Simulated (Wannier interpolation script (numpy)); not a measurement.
# Spin Hall conductivity of Pt as the cell is strained

Pt in the cubic space group Im3̄m, with a = 3.168 Å. Bands with spin–orbit coupling from PBE in Quantum ESPRESSO were turned into Wannier functions on 6 × 6 × 6 k-points and interpolated to 138 × 138 × 138 for the sum, with Fermi occupations at 100 K. The component σ^z_xy gives the flow along x of spin along z when the field points along y; the unit is (ħ/e) S/cm, and numbers given in ħ/2e are twice as large. The other runs scale all edges of this cell.

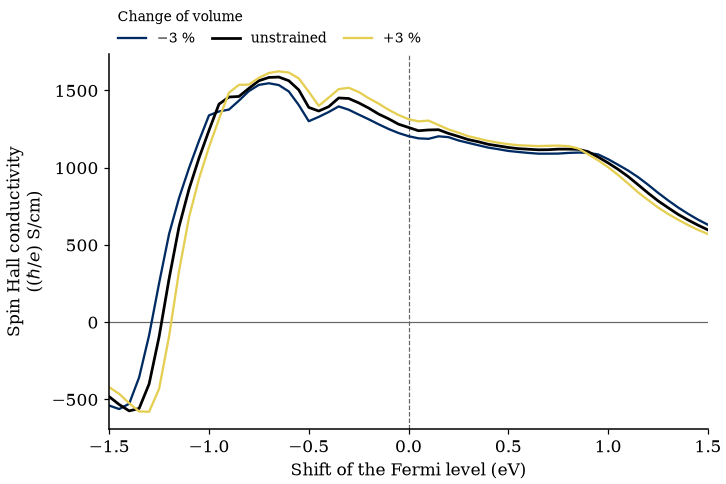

| change of volume | cell volume (Å³) | spin Hall conductivity σ^z_xy at the Fermi level ((ħ/e) S/cm) |
| --- | --- | --- |
| −3 % | 15.43 | 1200 |
| unstrained | 15.90 | 1260 |
| +3 % | 16.38 | 1310 |

At the Fermi level the spin Hall conductivity σ^z_xy rises steadily from 1200 to 1310 (ħ/e) S/cm as the cell grows. Each curve has its own Fermi level as zero. The sums over the strained cells run over 138 × 138 × 138 or 144 × 144 × 144 points. Impurity scattering (skew scattering, side jump) isn't included. This is not the usual form of Pt, which has the space group Fm3̄m.

Unless a measurement is named, the values are calculated.

Wall times in the study that this comes from, which may hold more runs than are used here (PBE, spin-orbit, Pt, 1 atom, cutoff 966 eV), on shared hosts:

| program | run | k-mesh | hardware | runs | wall time |
| --- | --- | --- | --- | --- | --- |
| Quantum ESPRESSO's pw.x | SCF | 9×9×9 | 4 MPI ranks of Arm Neoverse V2 | 3 | 7.9 to 8.3 s each |
| Quantum ESPRESSO's pw.x | states at fixed density | 6×6×6 | 4 MPI ranks of Arm Neoverse V2 | 3 | 61 to 65 s each |
| Wannier interpolation script | sums over meshes up to 138×138×138 | 6×6×6 | 4 threads of Arm Neoverse V2 | 2 | 26 s each |
| Wannier interpolation script | sums over meshes up to 144×144×144 | 6×6×6 | 4 threads of Arm Neoverse V2 | 1 | 29 s |

Each time is that of one step. Some steps read the files of earlier runs, which need not all be listed here.
